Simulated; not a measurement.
**BC23: single-point calculation (part 1 of 2)**

The run: single-point calculation of BC23 (slab, 24 atoms in the cell). Method and program: DFT PBEsol, scalar-relativistic, plane waves, PAW, no spin polarisation.

The structure derives from a Materials Project entry. It belongs to a series of runs on one base structure; here: B in place of C. Figures and captions count atoms from 1; the log counts them from 0 in places.

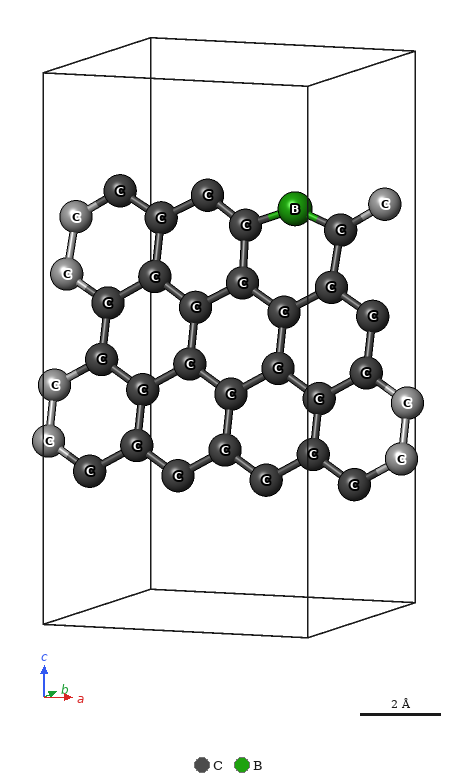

*The structure (ball-and-stick view of the cell of the calculation, with the vacuum cut short, seen slightly off an axis; neighbours outside the cell are drawn fainter). An atom can appear more than once, as a periodic image.*

Key numbers:

```tsv
quantity	value
outcome	converged
electrons treated	95
free energy	−5806.5804 eV
work function, top face	5.12 eV
work function, bottom face	6.08 eV
Fermi energy	−3.966 eV
gap on the k-point mesh	none (metallic)
work function (upper face)	5.12 eV
largest force (length of the vector)	2.917 eV/Å
hardware	4 threads of Arm Neoverse N1, 98 GiB of memory available, shared host
wall time	15 min (CPU time 59 min)
peak memory	7.1 GiB
```

Notes:

Notes on the run: the exchange-correlation potential is rough where the density is thin.

Input:
```yaml
crystal:
  lattice:
    - [7.36851048, 0.0, 0.0]
    - [-1.22808508, 8.78520362, 0.0]
    - [0.0, 0.0, 26.8793819664]
  atoms:
    - { symbol: C, position: [0.0130275267, 0.07816516, 0.3720323634] }
    - { symbol: C, position: [0.34636086, 0.07816516, 0.3720323634] }
    - { symbol: C, position: [0.6796941933, 0.07816516, 0.3720323634] }
    - { symbol: C, position: [0.1829510767, 0.09770645, 0.3976258944] }
    - { symbol: C, position: [0.51628441, 0.09770645, 0.3976258944] }
    - { symbol: C, position: [0.8496177433, 0.09770645, 0.3976258944] }
    - { symbol: C, position: [0.1894648367, 0.13678904, 0.4488129472] }
    - { symbol: C, position: [0.52279817, 0.13678904, 0.4488129472] }
    - { symbol: C, position: [0.8561315033, 0.13678904, 0.4488129472] }
    - { symbol: C, position: [0.0260550567, 0.15633033, 0.474406469] }
    - { symbol: C, position: [0.35938839, 0.15633033, 0.474406469] }
    - { symbol: C, position: [0.6927217233, 0.15633033, 0.474406469] }
    - { symbol: C, position: [0.0341101912, 0.1960679693, 0.5262491189] }
    - { symbol: C, position: [0.364584959, 0.1961014225, 0.5262462326] }
    - { symbol: C, position: [0.6992847884, 0.195709705, 0.5259053149] }
    - { symbol: C, position: [0.2027170566, 0.2162993702, 0.5524580573] }
    - { symbol: C, position: [0.5344855221, 0.2148007108, 0.550717637] }
    - { symbol: C, position: [0.8704341491, 0.2147189454, 0.5507243023] }
    - { symbol: C, position: [0.2096344732, 0.2578056476, 0.6062102713] }
    - { symbol: C, position: [0.5294564668, 0.2552895406, 0.6033390926] }
    - { symbol: C, position: [0.8889367714, 0.2550661596, 0.6033575757] }
    - { symbol: C, position: [0.0474918824, 0.2751446017, 0.628958166] }
    - { symbol: C, position: [0.3775911339, 0.2753482124, 0.6289415559] }
    - { symbol: B, position: [0.7113825442, 0.2682948105, 0.6206791294] }
basis:
  ecutwfc: 600.0
  fft_grid_basis: typed
kpoints:
  mp_grid: { grid: [8, 7, 1] }
hamiltonian:
  xc: pbesol
  pseudopotentials: { kind: paw }
scf:
  occupations: { method: gaussian, width: 0.1 }
output:
  forces: true
  eigenvalues: true
  band_densities:
    - { e_range: [-2.0, -1.0] }
    - { e_range: [-1.0, -0.5] }
    - { e_range: [-0.5, -0.25] }
    - { e_range: [-0.25, 0.0] }
    - { e_range: [0.0, 0.25] }
    - { e_range: [0.25, 0.5] }
    - { e_range: [0.5, 1.0] }
    - { e_range: [1.0, 1.5] }
  band_residual_tolerance: 1.0e-05
  write_potential: true
  elf: true
  write_density: true
  volumetric_format: npy
efield:
  axis: 3
  dipole_correction: true
  ramp_width: 0.04
checkpoint:
  read: start.run
  write: ck
  compress: false
  write_wavefunctions: false
  write_every: 100000
```

Command:
```bash
dft run input.yaml --threads 4 --pin off --max-ram 8847MiB --backend cpu --events-out ev --progress --plain --runs-dir out
```

The program's output:
```
Engine: dft, aarch64-unknown-linux-gnu
Pseudopotentials: kind: paw
Pseudopotential: C, paw, valence charge 4, recommended cutoff 420 eV (normal), C.paw
Pseudopotential: B, paw, valence charge 3, recommended cutoff 420 eV (normal), B.paw
Functional definition: PBEsol
  exchange = pbesol_x
  correlation = pbesol_c
Crystal: 24 atoms, lattice volume = 1740.006 Å³
Basis set: ecut = 600 eV, 58195 PW (Γ), exchange–correlation on 120×144×432 points (8 copies of the dense FFT grid, shifted against one another)
Bands: 72, of which v1, the nominal top of the filled ones, is band 48 counted from 1 (47 counted from 0)
Symmetry: 1 space group operations
Space group: P1 (ITA 1), of the structure as read, at distance tolerance 1.2e-4 Å
k-points: 29 of 56 (time reversal used)
Non-local potential: C, projectors of the file, l = 0: 2, l = 1: 2, l = 2: 1
Non-local potential: B, projectors of the file, l = 0: 2, l = 1: 2, l = 2: 1
PAW form: soft (Blöchl's): semilocal exchange-correlation on the pseudo side does not see the compensation charge
PAW frozen core: C, regenerated for the run's functional, and the local potential with it (the file was generated under x = pbe(κ = 0.804, μ = 0.2195149727645171), c = pbe(β = 0.06672455060314922))
PAW frozen core: B, regenerated for the run's functional, and the local potential with it (the file was generated under x = pbe(κ = 0.804, μ = 0.2195149727645171), c = pbe(β = 0.06672455060314922))
PAW one-centre angular grid: C, 110 points (default); XC on 64 Gauss nodes
PAW one-centre angular grid: B, 110 points (default); XC on 64 Gauss nodes
Initial density: read from a saved state, or passed on in memory by an earlier SCF of this step, an earlier step, the calling program or the single point that the run made first
Stability of the state it starts from, as read at its close in the unpolarized treatment: not read negative (Ritz values of 1 − χ₀K, real part plus size of imaginary part, from 1.2 to 1.4, by its mixing steps under no symmetry)
Initial wavefunctions: pseudopotential atomic-orbital guess
Functional: x = pbesol(κ = 0.804, μ = 0.12345679012345678), c = pbesol(β = 0.046)
iter 1 solved again at ethr=8.30e-5 eV; its pass at ethr=3.10e-3 eV (dr2=7.88e-2 eV) is discarded
SCF iter   1: F=—  HF=-5806.591593 eV  |F-HF|=—  |Δ(HF+E_count)|=         —  Δρ=1.22e-3  dr2=6.77e-2  ethr=8.30e-5  p=0.335 e·Å  D=3.48e-2 V/Å  ΔV_dip=-0.94 eV  dr2_dipole=5.70e-3  V_vac-E_F(+/−)=5.13/6.06 eV  ⟨swp⟩=7.7  Hψ=19704  notcnv=0  defer=21
efield: sawtooth ramp at fractional position 0.9800 (handed on by an earlier solve), width 0.0400; the density the first Hamiltonian is built on has a dipole p = 0.335 e·Å; the dipole correction subtracts the counter field D = 3.48e-2 V/Å, which shifts the + side's vacuum level by -0.94 eV against the − side's; the planar-averaged density in the ramp window peaks in size at 6.9e-9 e/Å³
preconditioner: auto → LDOS  [metal: Δε(μ)=0.015 eV  Ē_g=12.626 eV  σ=0.100 eV  W_gap=0.08  n_scr=134 (ndim 8)  ℏωp=8.7 eV  f_vac=0.810  D(μ)=16.79/eV (n_scr^D=70)  β→1.0]
SCF iter   2: F=—  HF=-5806.582051 eV  |F-HF|=—  |Δ(HF+E_count)|=   9.54e-3  Δρ=7.22e-4  dr2=1.37e-2  ethr=7.13e-5  p=0.342 e·Å  D=3.55e-2 V/Å  ΔV_dip=-0.96 eV  dr2_dipole=5.67e-5  V_vac-E_F(+/−)=5.12/6.07 eV  ⟨swp⟩=1.9  Hψ=2628  notcnv=0  defer=295
SCF iter   3: F=—  HF=-5806.580580 eV  |F-HF|=—  |Δ(HF+E_count)|=   1.47e-3  Δρ=5.23e-4  dr2=9.14e-3  ethr=1.44e-5  p=0.341 e·Å  D=3.55e-2 V/Å  ΔV_dip=-0.95 eV  dr2_dipole=1.07e-4  V_vac-E_F(+/−)=5.12/6.07 eV  ⟨swp⟩=2.1  Hψ=2629  notcnv=0  defer=321
SCF iter   4: F=—  HF=-5806.580313 eV  |F-HF|=—  |Δ(HF+E_count)|=   2.66e-4  Δρ=3.35e-4  dr2=4.29e-3  ethr=9.62e-6  p=0.341 e·Å  D=3.55e-2 V/Å  ΔV_dip=-0.95 eV  dr2_dipole=3.18e-4  V_vac-E_F(+/−)=5.12/6.07 eV  ⟨swp⟩=1.0  Hψ=1654  notcnv=0  defer=321
SCF iter   5: F=—  HF=-5806.580100 eV  |F-HF|=—  |Δ(HF+E_count)|=   2.13e-4  Δρ=1.40e-4  dr2=5.52e-4  ethr=4.51e-6  p=0.343 e·Å  D=3.56e-2 V/Å  ΔV_dip=-0.96 eV  dr2_dipole=2.05e-5  V_vac-E_F(+/−)=5.11/6.07 eV  ⟨swp⟩=2.4  Hψ=2237  notcnv=0  defer=321
SCF iter   6: F=—  HF=-5806.580130 eV  |F-HF|=—  |Δ(HF+E_count)|=   2.97e-5  Δρ=8.65e-5  dr2=2.61e-4  ethr=5.82e-7  p=0.343 e·Å  D=3.56e-2 V/Å  ΔV_dip=-0.96 eV  dr2_dipole=3.81e-5  V_vac-E_F(+/−)=5.12/6.07 eV  ⟨swp⟩=2.9  Hψ=3401  notcnv=0  defer=321
SCF iter   7: F=—  HF=-5806.580131 eV  |F-HF|=—  |Δ(HF+E_count)|=   7.08e-7  Δρ=4.53e-5  dr2=9.07e-5  ethr=2.75e-7  p=0.343 e·Å  D=3.57e-2 V/Å  ΔV_dip=-0.96 eV  dr2_dipole=1.86e-5  V_vac-E_F(+/−)=5.12/6.08 eV  ⟨swp⟩=3.0  Hψ=2874  notcnv=0  defer=321
SCF iter   8: F=—  HF=-5806.580373 eV  |F-HF|=—  |Δ(HF+E_count)|=   2.42e-4  Δρ=1.96e-5  dr2=1.32e-5  ethr=9.55e-8  p=0.344 e·Å  D=3.57e-2 V/Å  ΔV_dip=-0.96 eV  dr2_dipole=2.16e-6  V_vac-E_F(+/−)=5.12/6.08 eV  ⟨swp⟩=1.0  Hψ=1646  notcnv=0  defer=321
SCF iter   9: F=—  HF=-5806.580377 eV  |F-HF|=—  |Δ(HF+E_count)|=   3.30e-6  Δρ=1.16e-5  dr2=2.67e-6  ethr=1.39e-8  p=0.344 e·Å  D=3.57e-2 V/Å  ΔV_dip=-0.96 eV  dr2_dipole=7.32e-8  V_vac-E_F(+/−)=5.12/6.08 eV  ⟨swp⟩=2.4  Hψ=2679  notcnv=0  defer=321
SCF iter  10: F=—  HF=-5806.580377 eV  |F-HF|=—  |Δ(HF+E_count)|=   7.17e-7  Δρ=6.24e-6  dr2=9.67e-7  ethr=2.81e-9  p=0.344 e·Å  D=3.57e-2 V/Å  ΔV_dip=-0.96 eV  dr2_dipole=4.91e-8  V_vac-E_F(+/−)=5.12/6.08 eV  ⟨swp⟩=2.2  Hψ=2553  notcnv=0  defer=321
SCF iter  11: F=—  HF=-5806.580378 eV  |F-HF|=—  |Δ(HF+E_count)|=   9.21e-7  Δρ=2.35e-6  dr2=1.22e-7  ethr=1.02e-9  p=0.344 e·Å  D=3.57e-2 V/Å  ΔV_dip=-0.96 eV  dr2_dipole=5.26e-9  V_vac-E_F(+/−)=5.12/6.08 eV  ⟨swp⟩=2.1  Hψ=2427  notcnv=0  defer=321
iter 12 met the thresholds in force, and the SCF goes on: an eigenvalue changes by 71.40 meV, over its tolerance of 10.00 meV (output.eigenvalues, Limitations)
SCF iter  12: F=-5806.580379 eV  HF=-5806.580378 eV  |F-HF|=9.19e-8  |Δ(HF+E_count)|=   1.79e-7  Δρ=9.42e-7  dr2=1.79e-8  ethr=1.05e-10  p=0.344 e·Å  D=3.57e-2 V/Å  ΔV_dip=-0.96 eV  dr2_dipole=5.47e-10  V_vac-E_F(+/−)=5.12/6.08 eV  ⟨swp⟩=41.6  Hψ=24908  notcnv=0
iter 13 met the thresholds in force, and the SCF goes on: an eigenvalue changes by 71.40 meV, over its tolerance of 10.00 meV (output.eigenvalues, Limitations)
SCF iter  13: F=-5806.580379 eV  HF=-5806.580378 eV  |F-HF|=4.94e-8  |Δ(HF+E_count)|=   5.18e-8  Δρ=4.51e-7  dr2=3.07e-9  ethr=1.88e-11  p=0.344 e·Å  D=3.57e-2 V/Å  ΔV_dip=-0.96 eV  dr2_dipole=1.85e-11  V_vac-E_F(+/−)=5.12/6.08 eV  ⟨swp⟩=24.4  Hψ=17864  notcnv=0
SCF iter  14: F=-5806.580379 eV  HF=-5806.580379 eV  |F-HF|=1.36e-8  |Δ(HF+E_count)|=   3.66e-8  Δρ=2.34e-7  dr2=1.11e-9  ethr=3.23e-12  p=0.344 e·Å  D=3.57e-2 V/Å  ΔV_dip=-0.96 eV  dr2_dipole=3.49e-11  V_vac-E_F(+/−)=5.12/6.08 eV  ⟨swp⟩=24.0  Hψ=17095  notcnv=0
SCF 1 converged in 14 iterations: F = -5806.580379 eV  dr2 = 1.11e-9
  greatest PAW one-centre occupation: 0.703 electrons in one spin orbital (limit 2), on the C atom at site 21 (counted from 0), in its partial waves of l = 0
```

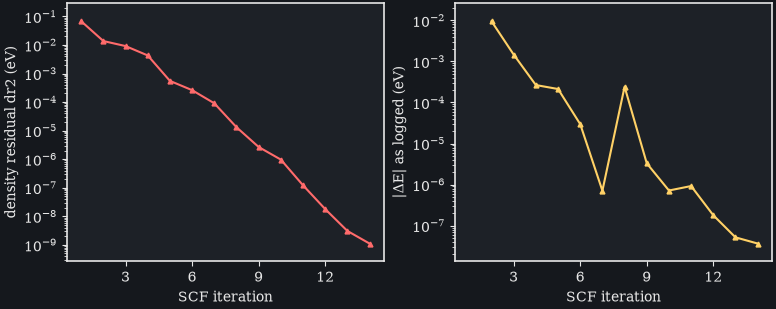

*Convergence of the self-consistent field: density residual dr2 and size of the energy change against the SCF iteration.*

The residual falls at every step.

```
WARN: The output density's exchange-correlation potential varies sharply where the density is thin. Do not read a vacuum level from v_tot or v_xc, or from such a field of the output density. On a cell that repeats whose density bears no net charge and no dipole along the vacuum's axis use v_es (v_loc + v_h of the components); under efield.dipole_correction with no amplitude use v_es + v_field, which holds any external_charges[].barrier, or the levels of the report's work_function block, which leave it out; under a non-zero efield.amplitude the vacuum is tilted and has no level; on a cell that repeats and bears such a dipole with no correction it is tilted too, and efield.dipole_correction with no amplitude gives each side of its ramp a level where efield: is served; in a cell that repeats whose density bears a net charge (total_charge, or a fill off its count) it is curved and has none; of a slab under crystal.periodic whose density bears no net charge use v_es, which has a level on each side, short of where the two are joined; of another it falls or rises all the way out and has none; of a slab beside external_charges read slab_vacuum_level instead, which it has where they leave it neutral. The grid or the basis barely resolves most such structure, and the values can differ between equally converged runs; as a rule a tighter scf.convergence.dr2_threshold does not remove it. Where the density itself ripples (under the LDA too) a higher basis.ecutwfc lessens it. The files hold the spikes' plane waves up to the density's cutoff. Files: v_tot_of_output_density and the like, and their columns of v_z.tsv (output.write_potential); v_xc_of_output_density and the like, and their columns of v_comp_z.tsv (output.write_potential_components). Measured: with its Gaussian average of σ = 0.25 Å subtracted twice, the exchange-correlation potential is over 0.1 eV at 15737 of the grid points where the equally averaged density (valence and model cores) is under 1e-3 e/Å³, and 1.04 eV at the most among them, at an averaged density of 5.5e-6 e/Å³. The input density's (outcome.potential() and, of a run that writes arrays, v_tot and v_xc) is over 0.1 eV, so measured, at 15689 points of its own thin density, 1.01 eV at the most. See output.write_potential in the manual, Limitations
SCF converged after 14 iterations
an eigenvalue changed by more than its tolerance at an iteration that met the thresholds in force, so the SCF went on 2 times: the last check was not made
the last check of whether an eigenvalue changes by more than its tolerance under the output density was not made (no_room)
Free energy (F): -5806.580379 eV
Harris-Foulkes:  -5806.580379 eV  (|F-HF|=1.36e-8)
Internal energy: -5806.487971 eV  (E = F + TS)
E sigma→0 (E₀):  -5806.534175 eV
Entropy (-TS):   -0.092408 eV (-3.850 meV/atom)
Fermi energy:    -3.965535 eV
Dipole field:    D = 0.035740 V/Å  (p = 0.343672 e·Å, saw-weighted, corrected)
Work function:   Φ+ = 5.1163 eV   Φ− = 6.0769 eV
Levels:          The Fermi level and band energies are counted from a zero that moves with the ramp; work functions are not
```
